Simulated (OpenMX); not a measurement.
## MoPd: 7 runs along one coordinate

System: MoPd (R-3m, 2 atoms in the cell).
Method: Kohn-Sham DFT of a periodic cell, PBE, OpenMX 2013 PBE set, no spin polarisation (OpenMX 3.8.5).

The 7 runs differ only in the geometry, by an even scaling of the cell at fixed fractional positions. The structure derives from a Materials Project entry.

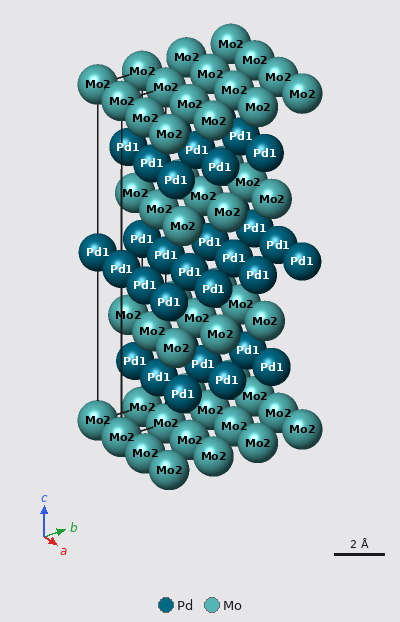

Figure 1. The structure of run 4 (spheres-only view of the cell 3 times as large as that of the calculation, set on its symmetry axes, repeated 3 × 3 × 1, seen slightly off an axis; atoms are numbered from 1 in the order of the input). An atom can appear more than once, as a periodic image.

## Input of run 4
```
System.CurrrentDirectory             ./
System.Name                          MoPd
DATA.PATH                            ./DFT_DATA13
level.of.stdout                      1
level.of.fileout                     0
Species.Number                       2
<Definition.of.Atomic.Species
  Pd  Pd7.0-s3p2d2           Pd_PBE13
  Mo  Mo7.0-s3p2d2           Mo_PBE13
Definition.of.Atomic.Species>

Atoms.Number                         2
Atoms.SpeciesAndCoordinates.Unit     FRAC
<Atoms.SpeciesAndCoordinates
    1  Pd    0.5000000000    0.5000000000    0.5000000000   8.000  8.000
    2  Mo    0.0000000000    0.0000000000    0.0000000000   7.000  7.000
Atoms.SpeciesAndCoordinates>

Atoms.UnitVectors.Unit               Ang
<Atoms.UnitVectors
     1.3876679665    0.8011704740    4.6447711807
    -1.3876679665    0.8011704740    4.6447711807
     0.0000000000   -1.6023409480    4.6447711807
Atoms.UnitVectors>

scf.XcType                           GGA-PBE
scf.SpinPolarization                 off
scf.ElectronicTemperature            580.226
scf.energycutoff                     400.0
scf.maxIter                          100
scf.EigenvalueSolver                 band
scf.Kgrid                            11 11 11
scf.Mixing.Type                      rmm-diisk
scf.Init.Mixing.Weight               0.05
scf.Min.Mixing.Weight                0.001
scf.Max.Mixing.Weight                0.3
scf.Mixing.History                   25
scf.Mixing.StartPulay                8
scf.criterion                        1.0e-8
scf.stress.tensor                    on
MD.Type                              nomd
```

Command:
```bash
openmx MoPd.dat -nt 1 > MoPd.std
```

Lattice vectors (Å) and fractional positions of run 4:
```
   1.387668    0.801170    4.644771
  -1.387668    0.801170    4.644771
   0.000000   -1.602341    4.644771
Pd  0.500000  0.500000  0.500000
Mo  0.000000  0.000000  0.000000
```

Run 3 has the same physical settings and fractional positions; its lattice vectors (Å) are:
```
   1.378354    0.795793    4.613597
  -1.378354    0.795793    4.613597
   0.000000   -1.591587    4.613597
```

## Results, with one run withheld

```tsv
run	volume per atom (Å³)	free energy per atom, from the lowest run given (meV)
1	14.562	86.24
2	14.872	48.34
3	15.182	?
4	15.492	6.55
5	15.801	0.00
6	16.111	1.71
7	16.421	10.79
```

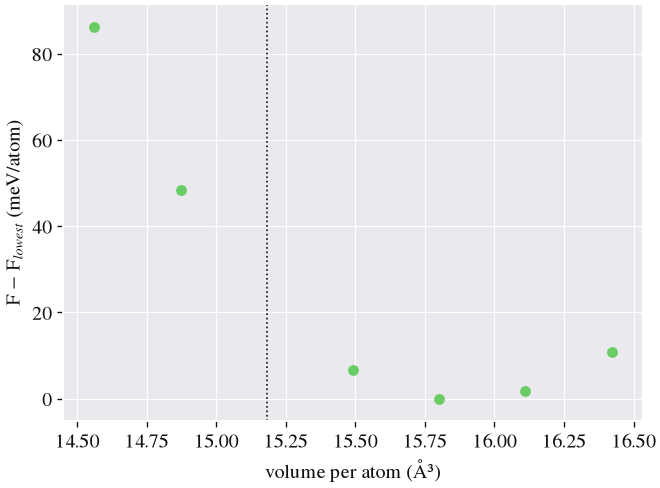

Figure 2. Free energy per atom of the runs given; the dotted line marks run 3.

Fit the runs given and predict run 3.

A cubic polynomial in V^(−2/3) (the Birch–Murnaghan form), fitted to the 6 runs given, misses them by at most 0.05 meV per atom. With x = V^(−2/3) − 0.16072 Å⁻², it reads F = 5.5441 + 4717.4 x + 9.6135e+05 x² + 2.9839e+06 x³ (meV per atom). At run 3 it gives 22.23 meV per atom, and the run itself gives 22.24. The fit has its minimum at 15.887 Å³ per atom, where V d²F/dV² gives 211 GPa. Cell shape and fractional positions are held, so this is the stiffness under even scaling; the relaxed bulk modulus wasn't computed.

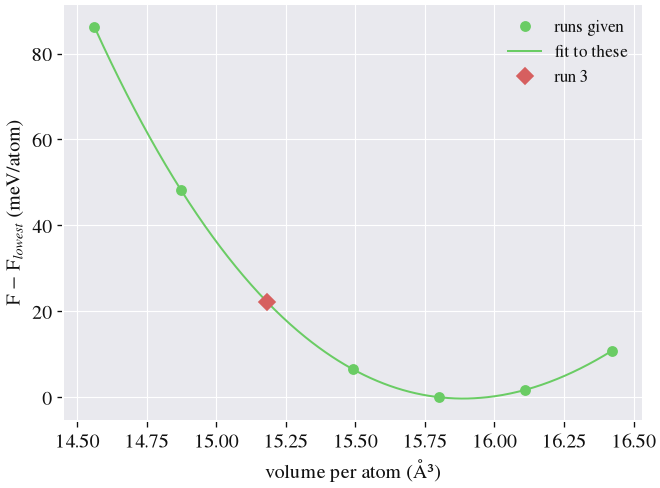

Figure 3. The fit and the withheld run.

## Some lines of the output (run 3)
```
[...]
  Cell_Volume =    204.903159871880 (Bohr^3)
        Total energy (Hartree) at MD = 1
   kloop=0
   kloop=1
   kloop=665
```

Notes: With a small basis of atomic orbitals these values can differ much from converged plane-wave results.

Time and hardware: 7 timed runs behind this (PBE single point; inputs of 2 atoms) took 73 s to 1.7 min of wall time each (median 96 s), on one thread of AMD EPYC 9R45 (Zen 5). The hosts were shared with other jobs.
